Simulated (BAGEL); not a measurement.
# H2O2 (hydrogen peroxide): B3LYP/def2-TZVPP (density fitting with qzvpp-jkfit)

What is the energy change on altering one bond length of H2O2 (hydrogen peroxide) at B3LYP/def2-TZVPP (density fitting with qzvpp-jkfit)? 

The calculation is run with BAGEL 1.2.2.

2 further runs of the same task are left out: 2 set aside as unsound or not needed.

**What is known from experiment.**

Hydrogen peroxide is a twisted chain in which a single O–O bond joins two hydroxyl groups turned out of a common plane. In the gas the O–O bond is 1.4518 ± 0.0006 Å long and the O–H bond 0.962 ± 0.001 Å, with an H–O–O angle of 100.0 ± 0.1° and a dihedral angle of 113.7 ± 0.2° [2]. These are equilibrium parameters, fitted to the rotational constants of HOOH, HOOD and DOOD after coupled-cluster corrections for vibration [2]. They can be compared directly with a computed minimum, though they are not wholly independent of theory.

The measured rotational constants describe the vibrating molecule. For the ground state of HOOH, A, B and C are 301730.35, 26168.41 and 25158.11 MHz, and for DOOD 165084.51, 23328.73 and 22018.50 MHz, all quoted from earlier work [2]. Vibrational averaging places them below the constants of the static equilibrium structure, so a calculation at the minimum should give larger ones.

The two hydroxyl groups can also tunnel through the trans barrier between mirror-image forms, which splits the ground state. In HOOD, studied by submillimetre and far-infrared spectroscopy in a flowing gas of mixed isotopologues at room temperature, the splitting is 173461.54 ± 0.02 MHz [2], or roughly 6 cm⁻¹. The fit includes interaction between the two sublevels and gives each its own constants: A, B and C are 212836.71, 24848.38 and 23397.99 MHz in the lower, and 212665.34, 24812.97 and 23447.92 MHz in the upper, with fit uncertainties below 0.1 MHz [2]. A static calculation has no such splitting; it appears only when the torsional motion is solved on the potential. It also depends strongly on isotope, and in HOOH is roughly twice as large.

The infrared bands belong to H₂O₂ in ices and are doubtful as frequencies of the free molecule. After electron-irradiated water ice had been warmed to 170 K and most of the water had sublimed, the residue showed the asymmetric bend at 1389 cm⁻¹, the symmetric bend at 1454 cm⁻¹ and their combination at 2848 cm⁻¹ [3]. In the crystalline water ice at 12 K the combination band lay at 2851 ± 2 cm⁻¹ and was about 45 cm⁻¹ wide [3]. Hydrogen bonding stiffens the bends, the asymmetric one most, and so puts them well above their gas-phase positions. H₂¹⁸O₂, formed at 10 K in an ice grown from acetylene, ¹⁸O₂ and hydrogen atoms, absorbed at 832 and 1384 cm⁻¹ in reflection–absorption spectra [1]; the lower band is probably the O–O stretch.

Sources

[1] "Formation of complex molecules in translucent clouds: Acetaldehyde, vinyl alcohol, ketene, and ethanol via nonenergetic processing of C2H2 ice" (2020, arXiv:2002.06971)
[2] "Accidental Interaction in the Torsional Spectrum of Singly Deuterated Hydrogen Peroxide HOOD" (2021, arXiv:2105.09186)
[3] "Formation of Hydrogen, Oxygen, and Hydrogen Peroxide in Electron Irradiated Crystalline Water Ice" (2005, arXiv:astro-ph/0511548)

The runs below aren't set against these values.

## Step 1: The structure to begin with

H2O2: 4 atoms, total charge 0, spin state singlet. SMILES: `OO`. Geometry: relaxed at PBE0-D4/def2-TZVP.

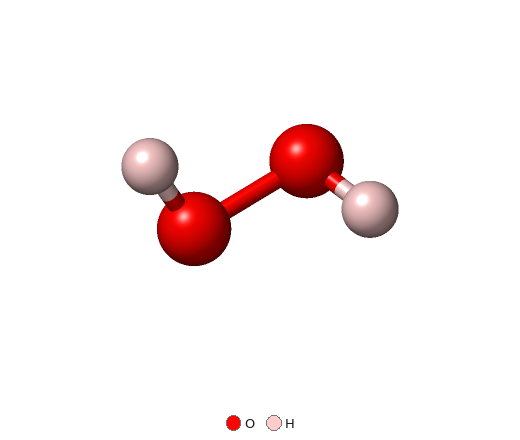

Viewed from a chosen angle; oxygen red, hydrogen pink.

## Step 2: The energy at B3LYP/def2-TZVPP (density fitting with qzvpp-jkfit)

Contents of input.json:

```json
{ "bagel": [

{
  "title": "molecule",
  "basis": "tzvpp",
  "df_basis": "qzvpp-jkfit",
  "angstrom": true,
  "geometry": [
    { "atom": "O", "xyz": [   -0.486800,   -0.581100,    0.030600 ] },
    { "atom": "O", "xyz": [    0.048300,    0.728400,    0.206900 ] },
    { "atom": "H", "xyz": [    0.186400,   -1.117000,    0.467400 ] },
    { "atom": "H", "xyz": [    0.252100,    0.969800,   -0.704900 ] }
  ]
},
{
  "title": "ks",
  "xc_func": "b3lyp"
},
{
  "title": "print",
  "file": "orbitals.molden",
  "orbitals": true
}

]}
```

Run with:

```sh
BAGEL_NUM_THREADS=1 BAGEL input.json > input.out
```

The program printed:

```text
* using 1 threads per process

  ===============================================================
  ===============================================================

  *** Geometry ***

  { "atom" : "O", "xyz" : [     -0.919919,     -1.098120,      0.057826 ] },
  { "atom" : "O", "xyz" : [      0.091274,      1.376477,      0.390984 ] },
  { "atom" : "H", "xyz" : [      0.352245,     -2.110824,      0.883258 ] },
  { "atom" : "H", "xyz" : [      0.476400,      1.832656,     -1.332068 ] },

  Number of auxiliary basis functions:      190

  Since a DF basis is specified, we compute 2- and 3-index integrals:
    o Being stored without compression. Storage requirement is 0.012 GB

  Number of basis functions:       90
  Number of electrons      :       18

    * METHOD: MOLECULE                             0.05

  *** Kohn-Sham DFT ***

    * Removing 5234 points whose weight is below 1.00e-10
    * Grid points: 54390

  === Nuclear Repulsion ===
    37.2831187737

       - DIIS with orbital gradients will be used.

  === KS iteration (b3lyp / tzvpp) ===
      0       -131.97095878          0.20021378           0.13
      1       -132.82489655          0.18464233           0.13
      2       -142.65414870          0.16017694           0.13
      3       -151.24220694          0.03803805           0.13
      4       -151.41278553          0.03155146           0.14
      5       -151.55829398          0.01726718           0.14
      6       -151.61201110          0.00622515           0.13
      7       -151.62091568          0.00075242           0.13
      8       -151.62099575          0.00006057           0.13
      9       -151.62099647          0.00001443           0.13
     10       -151.62099651          0.00000273           0.13
     11       -151.62099651          0.00000055           0.13
     12       -151.62099651          0.00000027           0.13
     13       -151.62099651          0.00000011           0.13
     14       -151.62099651          0.00000005           0.13
     15       -151.62099651          0.00000001           0.13
    * SCF iteration converged.

    * Permanent dipole moment:
           (   -0.598330,     0.200903,     0.324053) a.u.

    * METHOD: KS                                   2.29

    * METHOD: PRINT                                0.01

  ===============================================================
```

It took 2.5 s on 1 thread of Arm Neoverse V2, shared host; peak memory 0.24 GiB.

## Step 3: The distorted shape

Contents of calc.json:

```json
{ "bagel" : [

{
  "title" : "molecule",
  "basis" : "tzvpp",
  "df_basis" : "qzvpp-jkfit",
  "angstrom" : "true",
  "geometry" : [
    { "atom" : "O", "xyz" : [   -1.025388,   -0.152357,   -0.318858 ] },
    { "atom" : "O", "xyz" : [   -0.490288,    1.157143,   -0.142558 ] },
    { "atom" : "H", "xyz" : [    0.186400,   -1.117000,    0.467400 ] },
    { "atom" : "H", "xyz" : [   -0.286488,    1.398543,   -1.054358 ] }
  ]
},
{
  "title" : "ks",
  "xc_func" : "b3lyp",
  "charge" : 0
},
{
  "title" : "print",
  "file" : "orbitals.molden",
  "orbitals" : "true"
}

]}
```

Run with:

```sh
BAGEL_NUM_THREADS=1 BAGEL calc.json > calc.out
```

The program printed:

```text
* using 1 threads per process

  ===============================================================
  ===============================================================

  *** Geometry ***

  { "atom" : "O", "xyz" : [     -1.937702,     -0.287913,     -0.602554 ] },
  { "atom" : "O", "xyz" : [     -0.926510,      2.186683,     -0.269396 ] },
  { "atom" : "H", "xyz" : [      0.352245,     -2.110824,      0.883258 ] },
  { "atom" : "H", "xyz" : [     -0.541384,      2.642863,     -1.992448 ] },

  Number of auxiliary basis functions:      190

  Since a DF basis is specified, we compute 2- and 3-index integrals:
    o Being stored without compression. Storage requirement is 0.012 GB

  Number of basis functions:       90
  Number of electrons      :       18

    * METHOD: MOLECULE                             0.05

  *** Kohn-Sham DFT ***

    * Removing 4477 points whose weight is below 1.00e-10
    * Grid points: 55147

  === Nuclear Repulsion ===
    34.7526964789

       - DIIS with orbital gradients will be used.

  === KS iteration (b3lyp / tzvpp) ===
      0       -130.94429055          0.19075034           0.13
      1       -129.59021844          0.17665259           0.13
      2       -140.36138428          0.16173946           0.13
      3       -150.55717617          0.04554125           0.13
      4       -150.07262911          0.06779839           0.13
      5       -151.45430343          0.00994625           0.13
      6       -151.44966635          0.01114359           0.13
      7       -151.48939563          0.00363119           0.13
      8       -151.49069728          0.00248884           0.13
      9       -151.49260067          0.00034132           0.13
     10       -151.49265682          0.00005993           0.13
     11       -151.49265757          0.00002972           0.13
     12       -151.49265783          0.00000923           0.13
     13       -151.49265785          0.00000065           0.13
     14       -151.49265785          0.00000015           0.13
     15       -151.49265785          0.00000006           0.13
     16       -151.49265785          0.00000003           0.13
     17       -151.49265785          0.00000001           0.13
    * SCF iteration converged.

    * Permanent dipole moment:
           (   -0.595840,     0.006515,     0.346982) a.u.

    * METHOD: KS                                   2.52

    * METHOD: PRINT                                0.01

  ===============================================================
```

Wall time 2.7 s (1 thread of Arm Neoverse V2, shared host); peak memory 0.24 GiB.

## Step 4: Results

At B3LYP/def2-TZVPP (density fitting with qzvpp-jkfit):

```
                                                         quantity          value
                                        first shape: total energy  -151.62100 Eh
                                       first shape: dipole moment         1.80 D
                                         first shape: HOMO energy       -7.88 eV
                                         first shape: LUMO energy        0.25 eV
                                       first shape: HOMO–LUMO gap        8.12 eV
                                    distorted shape: total energy  -151.49266 Eh
                                   distorted shape: dipole moment         1.75 D
                                     distorted shape: HOMO energy       -7.72 eV
                                     distorted shape: LUMO energy       -3.90 eV
                                   distorted shape: HOMO–LUMO gap        3.83 eV
energy change with the O1–H3 bond stretched from 0.965 to 1.737 Å       3.492 eV
```

In words: One bond (distorted shape) is far stretched, which a spin-restricted single reference describes badly; a broken-symmetry solution may lie lower. With the O1–H3 bond stretched from 0.965 to 1.737 Å the energy rises by 3.49 eV (81 kcal/mol). The first shape isn't relaxed at this level, so the change isn't measured from a minimum. A restricted reference can't describe the breaking bond well at this length.
